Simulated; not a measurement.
# Atomic motion in the optical modes of MgS

MgS in the hexagonal space group P6₃mc. Drawn are two of the zone-centre modes. The arrows give direction and relative size of each atom's displacement. Modes computed with LDA by linear response (a plane-wave cutoff of 420 eV and 12 × 12 × 6 k-points), at the computed lattice constants.

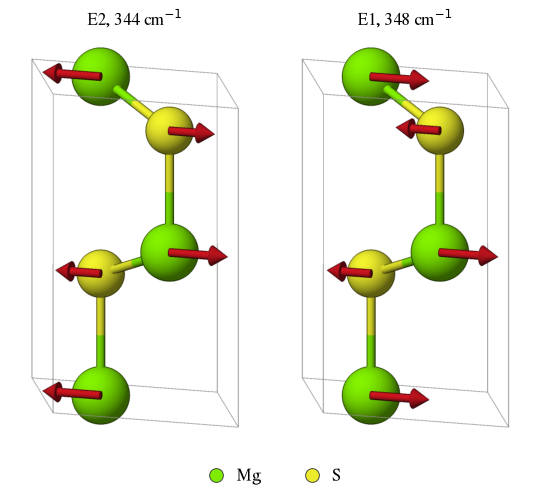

- The E2 mode at 344 cm⁻¹ is twofold, so the motion can also point elsewhere; in it Mg has 56 % of the kinetic energy.
- The E1 mode at 348 cm⁻¹ is twofold, so the motion can also point elsewhere; in it Mg has 57 % of the kinetic energy.

This is not the usual form of MgS, which has the space group Fm3̄m.

Measured cost: 40 s on 4 threads of Intel Xeon Platinum 8559C (Emerald Rapids), shared host (DFPT phonons, LDA, MgS, 4 atoms, k-mesh 12×12×6, cutoff 420 eV).
